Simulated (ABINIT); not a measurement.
# Cu$_{3}$Pt: positron calculation (part 1 of 2)

The run: positron calculation of Cu$_{3}$Pt (Pm-3m, 4 atoms in the cell). Method and program: Kohn-Sham DFT of a periodic cell, PBEsol, JTH PAW PBE v2.0, no spin polarisation (ABINIT 10.8.3).

The structure derives from an entry of the Crystallography Open Database.

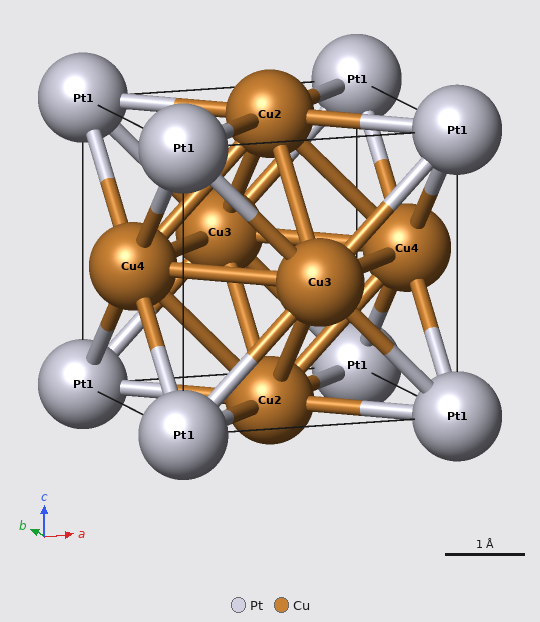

**Figure 1.** The structure (ball-and-stick view of the cell of the calculation, seen slightly off an axis; atoms are numbered from 1 in the order of the input). An atom can appear more than once, as a periodic image. Near neighbours in the periodic cell (some may lie outside the picture): Pt has 12 Cu at 2.62 Å; Cu has 8 Cu at 2.62 Å and 4 Pt at 2.62 Å.

## Input file
```
# Datasets
ndtset 2

# Pseudopotentials
pp_dirpath "./"
pseudos "Pt.GGA_PBE-JTH.xml, Cu.GGA_PBE-JTH.xml"

# Structure
acell 3*1.0 Angstrom
rprim
     3.7100000000     0.0000000000     0.0000000000
     0.0000000000     3.7100000000     0.0000000000
     0.0000000000     0.0000000000     3.7100000000
ntypat 2
znucl 78 29
natom 4
typat 1 2 2 2
xred
            0.0            0.0            0.0
            1/2            1/2            0.0
            1/2            0.0            1/2
            0.0            1/2            1/2

# Plane-wave basis
ecut 22.0
pawecutdg 44.0

# Exchange and correlation
ixc -116133

# SCF cycle
nstep 80

# Output
iomode 3
prteig 0
prtebands 0
prtwf 0

# Dataset 1: electrons
kptopt1 1
ngkpt1 5 5 5
nshiftk1 1
shiftk1 0.0 0.0 0.0
nband1 41
occopt1 3
tsmear1 0.2 eV
tolvrs1 1.0e-10
prtden1 1

# Dataset 2: positron in the electrons' density
positron2 1
ixcpositron2 3
getden2 1
kptopt2 0
nkpt2 1
kpt2 0.0 0.0 0.0
nband2 1
occopt2 2
occ2 1.0
posocc2 1.0
toldfe2 1.0e-7
nline2 10
nnsclo2 2
optforces2 0
optstress2 0
prtden2 0
```

Launch command:
```bash
abinit run.abi > log 2>&1
```

## Output
```
.Version 10.8.3 of ABINIT
 DATASET    1 : space group Pm -3 m (#221); Bravais cP (primitive cubic)
================================================================================
 Values of the parameters that define the memory need for DATASET  1.
     intxc =       0    ionmov =       0      iscf =      17    lmnmax =      18
     lnmax =       6     mgfft =      30  mpssoang =       3    mqgrid =    3001
     natom =       4  nloc_mem =       2    nspden =       1   nspinor =       1
    nsppol =       1      nsym =      48    n1xccc =       1    ntypat =       2
    occopt =       3   xclevel =       2
       mpw =        1711          nfft =       27000          nkpt =          10
 PAW method is used; the additional fine FFT grid is defined by:
   mgfftf=        45    nfftf =     91125
================================================================================
================================================================================

 DATASET    2 : space group Pm -3 m (#221); Bravais cP (primitive cubic)
================================================================================
 Values of the parameters that define the memory need for DATASET  2.
     intxc =       0    ionmov =       0      iscf =      17    lmnmax =      18
     lnmax =       6     mgfft =      30  mpssoang =       3    mqgrid =    3001
     natom =       4  nloc_mem =       2    nspden =       1   nspinor =       1
    nsppol =       1      nsym =      48    n1xccc =       1    ntypat =       2
    occopt =       2   xclevel =       2
       mpw =         872          nfft =       27000          nkpt =           1
 PAW method is used; the additional fine FFT grid is defined by:
   mgfftf=        45    nfftf =     91125
================================================================================
================================================================================

--------------------------------------------------------------------------------
------------- Echo of variables that govern the present computation ------------
--------------------------------------------------------------------------------
 -outvars: echo values of preprocessed input variables --------
            acell      1.8897261259E+00  1.8897261259E+00  1.8897261259E+00 Bohr
              amu      1.95080000E+02  6.35460000E+01
             ecut      2.20000000E+01 Hartree
           getden1          0
           getden2          1
              ixc     -116133
      ixcpositron1          1
      ixcpositron2          3
           jdtset        1    2
           kptopt1          1
           kptopt2          0
         kptrlatt        5    0    0      0    5    0      0    0    5
          kptrlen1     3.50544196E+01
          kptrlen2     3.00000000E+01
            natom           4
            nband1         41
            nband2          1
           ndtset           2
            ngfft          30      30      30
          ngfftdg          45      45      45
             nkpt1         10
             nkpt2          1
            nline1          4
            nline2         10
           nnsclo1          0
           nnsclo2          2
            nstep          80
             nsym          48
           ntypat           2
           occopt1          3
           occopt2          2
        optforces1          2
        optforces2          0
        optstress1          1
        optstress2          0
        pawecutdg      4.40000000E+01 Hartree
         positron1          0
         positron2          1
           prtden1          1
           prtden2          0
        prtebands           0
           prteig           0
            prtwf           0
            rprim      3.7100000000E+00  0.0000000000E+00  0.0000000000E+00
                       0.0000000000E+00  3.7100000000E+00  0.0000000000E+00
                       0.0000000000E+00  0.0000000000E+00  3.7100000000E+00
           shiftk1     0.00000000E+00  0.00000000E+00  0.00000000E+00
           shiftk2     5.00000000E-01  5.00000000E-01  5.00000000E-01
          spgroup         221
           toldfe1     0.00000000E+00 Hartree
           toldfe2     1.00000000E-07 Hartree
           tolvrs1     1.00000000E-10
           tolvrs2     0.00000000E+00
           tsmear1     7.34986444E-03 Hartree
           tsmear2     1.00000000E-02 Hartree
            typat      1  2  2  2
           useylm           1
           xangst      0.0000000000E+00  0.0000000000E+00  0.0000000000E+00
                       1.8550000000E+00  1.8550000000E+00  0.0000000000E+00
                       1.8550000000E+00  0.0000000000E+00  1.8550000000E+00
                       0.0000000000E+00  1.8550000000E+00  1.8550000000E+00
            xcart      0.0000000000E+00  0.0000000000E+00  0.0000000000E+00
                       3.5054419636E+00  3.5054419636E+00  0.0000000000E+00
                       3.5054419636E+00  0.0000000000E+00  3.5054419636E+00
                       0.0000000000E+00  3.5054419636E+00  3.5054419636E+00
             xred      0.0000000000E+00  0.0000000000E+00  0.0000000000E+00
                       5.0000000000E-01  5.0000000000E-01  0.0000000000E+00
                       5.0000000000E-01  0.0000000000E+00  5.0000000000E-01
                       0.0000000000E+00  5.0000000000E-01  5.0000000000E-01
            znucl       78.00000   29.00000

================================================================================

 chkinp: Checking input parameters for consistency, jdtset=   1.

 chkinp: Checking input parameters for consistency, jdtset=   2.

================================================================================
== DATASET  1 ==================================================================

--- !DatasetInfo
iteration_state: {dtset: 1, }
dimensions: {natom: 4, nkpt: 10, mband: 41, nsppol: 1, nspinor: 1, nspden: 1, mpw: 1711, }
cutoff_energies: {ecut:  22.0, pawecutdg:  44.0, }
electrons: {nelect:   6.70000000E+01, charge:   0.00000000E+00, occopt:   3.00000000E+00, tsmear:   7.34986444E-03, }
meta: {optdriver: 0, ionmov: 0, optcell: 0, iscf: 17, paral_kgb: 0, }
...

 Real(R)+Recip(G) space primitive vectors, cartesian coordinates (Bohr,Bohr^-1):
 R(1)=  7.0108839  0.0000000  0.0000000  G(1)=  0.1426354  0.0000000  0.0000000
 R(2)=  0.0000000  7.0108839  0.0000000  G(2)=  0.0000000  0.1426354  0.0000000
 R(3)=  0.0000000  0.0000000  7.0108839  G(3)=  0.0000000  0.0000000  0.1426354
 Unit cell volume ucvol=  3.4460243E+02 bohr^3
 Angles (23,13,12)=  9.00000000E+01  9.00000000E+01  9.00000000E+01 degrees

 Coarse grid specifications (used for wave-functions):

 getcut: wavevector=  0.0000  0.0000  0.0000  ngfft=  30  30  30
         ecut(hartree)=     22.000   => boxcut(ratio)=   2.02662

 Fine grid specifications (used for densities):

 getcut: wavevector=  0.0000  0.0000  0.0000  ngfft=  45  45  45
         ecut(hartree)=     44.000   => boxcut(ratio)=   2.10179

--- Pseudopotential description ------------------------------------------------
- pspini: atom type   1  psp file is ./Pt.GGA_PBE-JTH.xml
 Pseudopotential format is: paw10
 basis_size (lnmax)=  6 (lmn_size= 18), orbitals=   0   0   1   1   2   2
 Spheres core radius: rc_sph= 2.51621648
 Shapefunction is SIN type: shapef(r)=[sin(pi*r/rshp)/(pi*r/rshp)]**2
 Radius for shape functions =  2.25451594
 Compensation charge density is not taken into account in XC energy/potential

- pspini: atom type   2  psp file is ./Cu.GGA_PBE-JTH.xml
 Pseudopotential format is: paw10
 basis_size (lnmax)=  6 (lmn_size= 18), orbitals=   0   0   1   1   2   2
 Spheres core radius: rc_sph= 2.00090475
 Shapefunction is SIN type: shapef(r)=[sin(pi*r/rshp)/(pi*r/rshp)]**2
 Radius for shape functions =  1.80603571
 Compensation charge density is not taken into account in XC energy/potential

   9.61633646E+03                                ecore*ucvol(ha*bohr**3)
--------------------------------------------------------------------------------

================================================================================

--- !BeginCycle
iteration_state: {dtset: 1, }
solver: {iscf: 17, nstep: 80, nline: 4, wfoptalg: 10, }
tolerances: {tolvrs: 1.00E-10, }
...

     iter   Etot(hartree)      deltaE(h)  residm     nres2
 ETOT  1  -614.15918227829    -6.142E+02 2.497E+01 5.007E+01
 ETOT  2  -620.66668550697    -6.508E+00 8.352E-02 1.461E+01
 ETOT  3  -620.65293065463     1.375E-02 2.220E-02 5.113E+00
 ETOT  4  -620.64572424304     7.206E-03 5.706E-03 5.750E-01
 ETOT  5  -620.64727634660    -1.552E-03 2.192E-03 2.456E-01
 ETOT  6  -620.64639764391     8.787E-04 1.903E-03 1.573E-01
 ETOT  7  -620.64590695170     4.907E-04 1.020E-03 4.127E-03
 ETOT  8  -620.64592248303    -1.553E-05 7.806E-04 1.228E-03
 ETOT  9  -620.64591972019     2.763E-06 8.956E-04 3.231E-05
 ETOT 10  -620.64592072196    -1.002E-06 6.610E-04 9.602E-05
 ETOT 11  -620.64592054657     1.754E-07 7.308E-04 3.254E-05
 ETOT 12  -620.64592044282     1.038E-07 5.163E-04 1.950E-06
 ETOT 13  -620.64592045854    -1.573E-08 5.473E-04 1.328E-06
 ETOT 14  -620.64592045689     1.658E-09 3.793E-04 3.800E-07
 ETOT 15  -620.64592045677     1.128E-10 3.863E-04 1.890E-09
 ETOT 16  -620.64592045689    -1.194E-10 2.747E-04 1.158E-09
 ETOT 17  -620.64592045691    -1.455E-11 2.660E-04 2.807E-09
 ETOT 18  -620.64592045690     1.478E-12 1.948E-04 1.927E-09
 ETOT 19  -620.64592045690     6.366E-12 1.774E-04 2.297E-10
 ETOT 20  -620.64592045690     3.297E-12 1.320E-04 3.762E-12

 At SCF step   20       nres2   =  3.76E-12 < tolvrs=  1.00E-10 =>converged.

 Cartesian components of stress tensor (hartree/bohr^3)
  sigma(1 1)=  2.31333797E-04  sigma(3 2)=  0.00000000E+00
  sigma(2 2)=  2.31333797E-04  sigma(3 1)=  0.00000000E+00
  sigma(3 3)=  2.31333797E-04  sigma(2 1)=  0.00000000E+00

--- !ResultsGS
iteration_state: {dtset: 1, }
comment   : Summary of ground state results
lattice_vectors:
- [  7.0108839,   0.0000000,   0.0000000, ]
- [  0.0000000,   7.0108839,   0.0000000, ]
- [  0.0000000,   0.0000000,   7.0108839, ]
lattice_lengths: [   7.01088,    7.01088,    7.01088, ]
lattice_angles: [ 90.000,  90.000,  90.000, ] # degrees, (23, 13, 12)
lattice_volume:   3.4460243E+02
convergence: {deltae:  3.297E-12, res2:  3.762E-12, residm:  1.320E-04, diffor: null, }
etotal    :  -6.20645920E+02
entropy   :   0.00000000E+00
fermie    :   2.65185463E-01
cartesian_stress_tensor: # hartree/bohr^3
- [  2.31333797E-04,   0.00000000E+00,   0.00000000E+00, ]
- [  0.00000000E+00,   2.31333797E-04,   0.00000000E+00, ]
- [  0.00000000E+00,   0.00000000E+00,   2.31333797E-04, ]
pressure_GPa:  -6.8061E+00
xred      :
- [  0.0000E+00,   0.0000E+00,   0.0000E+00, Pt]
- [  5.0000E-01,   5.0000E-01,   0.0000E+00, Cu]
- [  5.0000E-01,   0.0000E+00,   5.0000E-01, Cu]
- [  0.0000E+00,   5.0000E-01,   5.0000E-01, Cu]
cartesian_forces: # hartree/bohr
- [ -0.00000000E+00,  -0.00000000E+00,  -0.00000000E+00, ]
- [ -0.00000000E+00,  -0.00000000E+00,  -0.00000000E+00, ]
- [ -0.00000000E+00,  -0.00000000E+00,  -0.00000000E+00, ]
- [ -0.00000000E+00,  -0.00000000E+00,  -0.00000000E+00, ]
force_length_stats: {min:   0.00000000E+00, max:   0.00000000E+00, mean:   0.00000000E+00, }
...

 Integrated electronic density in atomic spheres:
 ------------------------------------------------
 Atom  Sphere_radius  Integrated_density
    1        2.51622          8.64500153
    2        2.00090         17.34794445
    3        2.00090         17.34794445
    4        2.00090         17.34794445

================================================================================

 ----iterations are completed or convergence reached----

 Mean square residual over all n,k,spin=   36.300E-08; max=  13.200E-05
 reduced coordinates (array xred) for    4 atoms
       0.000000000000      0.000000000000      0.000000000000
       0.500000000000      0.500000000000      0.000000000000
       0.500000000000      0.000000000000      0.500000000000
       0.000000000000      0.500000000000      0.500000000000
 rms dE/dt=  0.0000E+00; max dE/dt=  0.0000E+00; dE/dt below (all hartree)
    1       0.000000000000      0.000000000000      0.000000000000
    2       0.000000000000      0.000000000000      0.000000000000
    3       0.000000000000      0.000000000000      0.000000000000
    4       0.000000000000      0.000000000000      0.000000000000

 cartesian coordinates (angstrom) at end:
    1      0.00000000000000     0.00000000000000     0.00000000000000
    2      1.85500000000000     1.85500000000000     0.00000000000000
    3      1.85500000000000     0.00000000000000     1.85500000000000
    4      0.00000000000000     1.85500000000000     1.85500000000000

 cartesian forces (hartree/bohr) at end:
    1     -0.00000000000000    -0.00000000000000    -0.00000000000000
    2     -0.00000000000000    -0.00000000000000    -0.00000000000000
    3     -0.00000000000000    -0.00000000000000    -0.00000000000000
    4     -0.00000000000000    -0.00000000000000    -0.00000000000000
 frms,max,avg= 0.0000000E+00 0.0000000E+00   0.000E+00  0.000E+00  0.000E+00 h/b
```
